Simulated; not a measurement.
# Bands of TiS₂ along high-symmetry lines

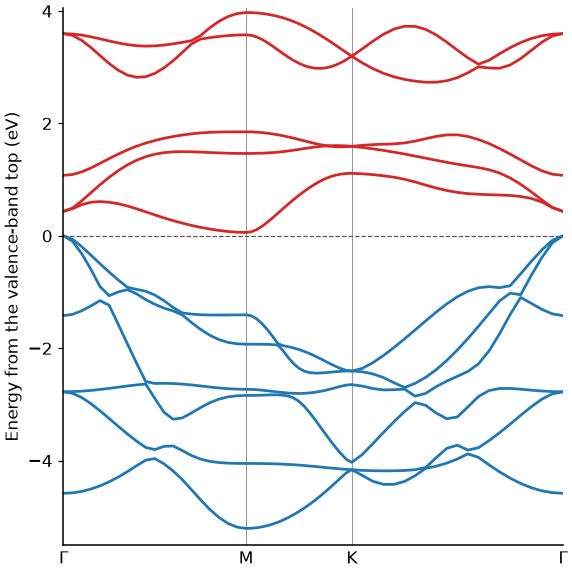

A single layer of TiS₂ with a hexagonal cell, 2.8 Å from its lowest to its highest nuclei; a = 3.413 Å in the plane. The bands below were computed with PBE (a plane-wave cutoff of 420 eV and 9 × 9 × 1 k-points). Zero is the top of the valence band.

On the lines shown, the highest filled state is at Γ, the lowest empty one at M. That makes an indirect gap of 0.06 eV. Vertical transitions start at 0.43 eV, at Γ. The uppermost set of filled bands, six in number, spans 5.2 eV on these lines.

Measured cost: 0.63 s on 4 threads of AMD EPYC 9R45 (Zen 5), shared host (SCF and bands, PBE, TiS2, 3 atoms, k-mesh 9×9×1, cutoff 420 eV).
